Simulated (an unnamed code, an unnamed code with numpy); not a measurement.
## BaTiO3: Seebeck coefficient, 300 K against p-type doping, fitted and tested on a withheld row

System: BaTiO3, 1 Ba, 1 Ti and 3 O in the cell, space group Pm-3m. Cell as run: a = 3.970, b = 3.970, c = 3.970 Å, angles 90.0, 90.0, 90.0°, 5 atoms. From the study “Band extrema and thermoelectric coefficients of BaTiO3”.

Method: DFT PBEsol, scalar-relativistic, plane waves, PAW; PAW set soft_1 (unnamed code). Settings shared by all rows: cutoff 600 eV. The valence top is 3-fold degenerate, so holes have several branches whose masses depend on direction. Spin–orbit coupling, left out here, would split a branch off, which lowers the hole density of states and the p-type Seebeck coefficient. Semilocal functionals usually give gaps that are too small, and light masses that are too light along with them. Spin–orbit coupling is left out, which can shift and split bands of the heavier elements.

Boltzmann transport in rigid bands with a constant relaxation time, without phonon drag. Mean of the diagonal.

Results; the value marked ? is withheld:

```
p-type doping (cm⁻³)  Seebeck coefficient, 300 K (μV/K)
            1.000e17                              947.1
            1.000e18                              748.7
            3.000e18                              654.1
            1.000e19                              550.5
            3.000e19                              456.2
            1.000e20                                  ?
            3.000e20                              263.0
            1.000e21                              169.3
```

**Question.** Fit the rows given and predict the Seebeck coefficient, 300 K at p-type doping = 1.000e20 cm⁻³.

**Law.** For a non-degenerate semiconductor the Seebeck coefficient moves by (k/e) ln 10 = 198 μV/K for each decade of carriers, a straight line in log10 n. Only rows with |S| over 200 μV/K (a picked bound, near the onset of degeneracy) and past any maximum of |S| are used. In symbols, S = c0 + c1 log10 n, with Seebeck coefficient, 300 K in μV/K.

**Fit.** Least squares on 6 rows: the means are 18.7385 for log10 n and 603.267 for the value; the sums about the means are Sxx = 7.27229 and Sxy = -1432.41. So c1 = Sxy/Sxx = -196.968 and c0 = 603.267 − c1 × 18.7385 = 4294.16.

```
p-type doping (cm⁻³)  log10 n  computed     fit  computed − fit
            1.000e17       17     947.1  945.70            1.40
            1.000e18       18     748.7  748.74           -0.04
            3.000e18   18.477     654.1  654.78           -0.68
            1.000e19       19     550.5  551.77           -1.27
            3.000e19   19.477     456.2  457.81           -1.61
            3.000e20   20.477     263.0  260.85            2.15
```

The slope is -197 μV/K a decade, 99 % of the non-degenerate 198.

**Prediction.** At p-type doping = 1.000e20 cm⁻³, log10 n = 20, so the law predicts 354.80 μV/K. The computed value is 353.9 μV/K, 0.90 below the prediction (0.3 % of it). The row lies between fitted rows, so this is an interpolation. The miss is smaller than the rms residual of the fit, 1.37.

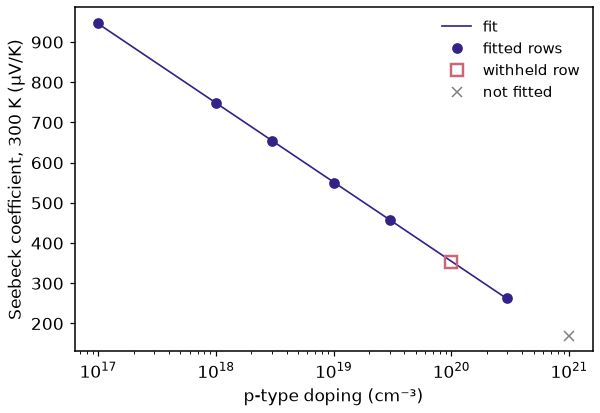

The rows, the fitted law and the withheld row.

Measured cost of this study's runs, whether or not they are used above (unnamed code, PBEsol, BaTiO3, 5 atoms, cutoff 600 eV), all on 4 threads of Arm Neoverse N1, shared host:

| run | k-mesh | dense mesh | runs | wall time |
| --- | --- | --- | --- | --- |
| SCF | 4×4×4 | – | 1 | 1.4 s |
| cell relaxation | 6×6×6 | – | 2 | 5.2 to 7.5 s each |
| SCF, dense-mesh levels and bands, from a saved state | 6×6×6 | 12×12×12 | 1 | 7.5 s |
| SCF and states at listed k-points, from a saved state | 6×6×6 | – | 1 | 10 s |

Each time is that of one step. Some steps read the files of earlier runs, which need not all be listed here.

[Launcher and loader lines and one remark on files are left out of these logs.]

[Logs are printed without paths, hosts, clocks, repeated set-up lines and the standing remarks that a program may print on its own settings, such as how far it seeks lower states.]

[Hosts, paths, dates, database ids (printed as entryN), source tags and the programs' standing remarks are cut or masked in the printed files.]
